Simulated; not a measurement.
# Phonon branches of Lu

Lu (space group P6₃/mmc, No. 194), with a = 3.505 Å and c = 5.463 Å. Frequencies computed with PBE from force constants that density-functional perturbation theory gave on 3 × 3 × 3 wavevectors (a plane-wave cutoff of 420 eV and 12 × 12 × 6 k-points), at the computed lattice constants. The density of states beside it is slightly smoothed.

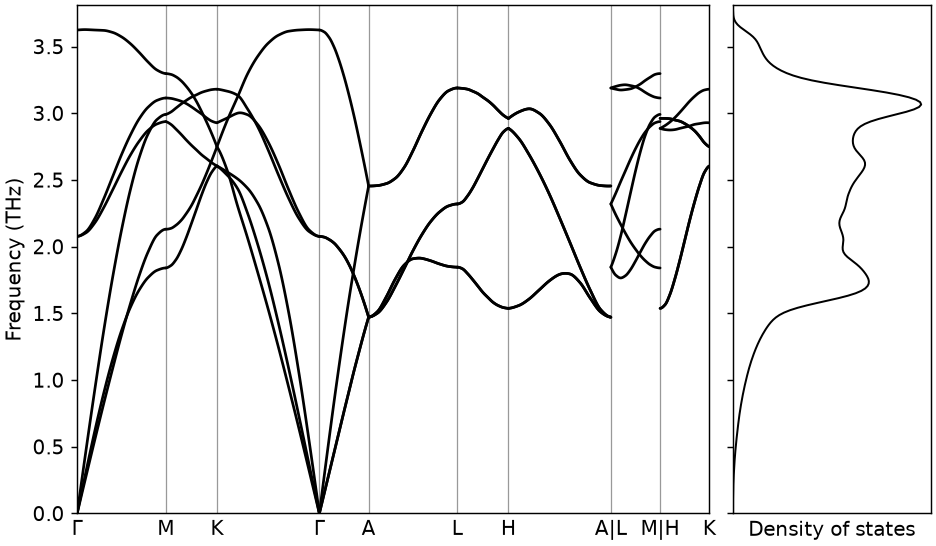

On the lines shown the spectrum ends at 3.63 THz, at Γ. Along Γ–A, for example, the two lowest branches coincide: they are the transverse acoustic pair, which reaches 1.47 THz at A. With these modes the heat capacity at 300 K is 99 % of the Dulong–Petit value.

| point | frequencies (THz) |
| --- | --- |
| Γ | 0.00 (3×), 2.08 (2×), 3.62 |
| M | 1.84, 2.13, 2.94, 2.99, 3.11, 3.30 |
| K | 2.61 (2×), 2.75 (2×), 2.93, 3.18 |
| A | 1.47 (4×), 2.46 (2×) |
| L | 1.85 (2×), 2.32 (2×), 3.19 (2×) |
| H | 1.54 (2×), 2.89 (2×), 2.96 (2×) |

The run (DFPT phonons and electron-phonon coupling, PBE, Lu, 2 atoms, k-mesh 12×12×6, cutoff 420 eV, q-mesh 3×3×3, dense mesh 18×18×12) took 16 min on 4 threads of Arm Neoverse V1, shared host.
